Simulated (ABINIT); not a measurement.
# MgO: band gap against temperature

Periclase (MgO), cubic, space group Fm3̄m (No. 225), with a = 4.217 Å. The shift comes from the electron–phonon self-energy, computed by ABINIT with LDA and summed on 24 × 24 × 24 phonon wavevectors, taken at the Kohn–Sham energies.

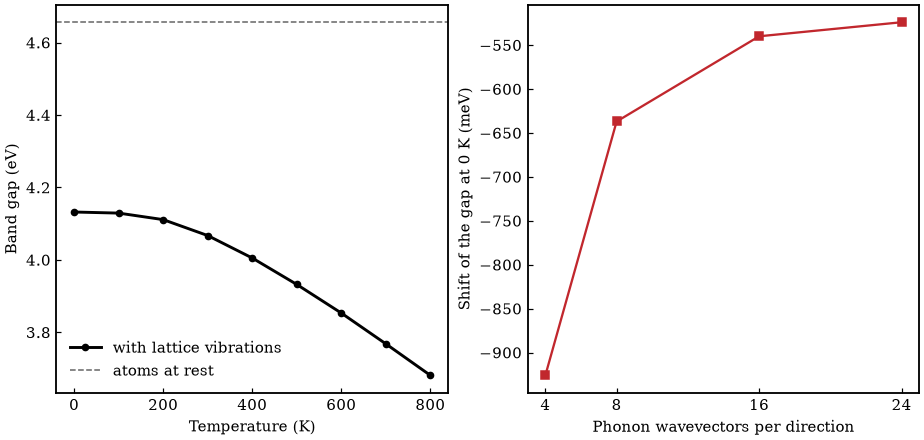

Even at 0 K the zero-point motion lowers the gap by 524 meV. At 300 K the shift is −589 meV. On the right the shift at 0 K settles as the mesh of phonon wavevectors grows, from −926 meV on the coarsest to −524 meV on the finest. Above about 500 K the curve is nearly straight, with a slope of −0.84 meV/K. At the band edges the quasiparticle weight is as low as 0.45, so this simple sum is rough here. Thermal expansion is left out, and the gap of the resting crystal, 4.66 eV, is that of LDA, which is too small as a rule.

Measured cost of this study's runs, whether or not they are used above (ABINIT, LDA, MgO, 2 atoms, cutoff 42 Ha, q-mesh 4×4×4), all on 4 MPI ranks of Arm Neoverse V2, shared host:

| run | k-mesh | dense mesh | wall time |
| --- | --- | --- | --- |
| phonons and first-order potentials by linear response | 8×8×8 | – | 19 min |
| electron-phonon self-energy | 24×24×24 | 24×24×24 | 21 s |

Each time is that of one step. Some steps read the files of earlier runs, which need not all be listed here.
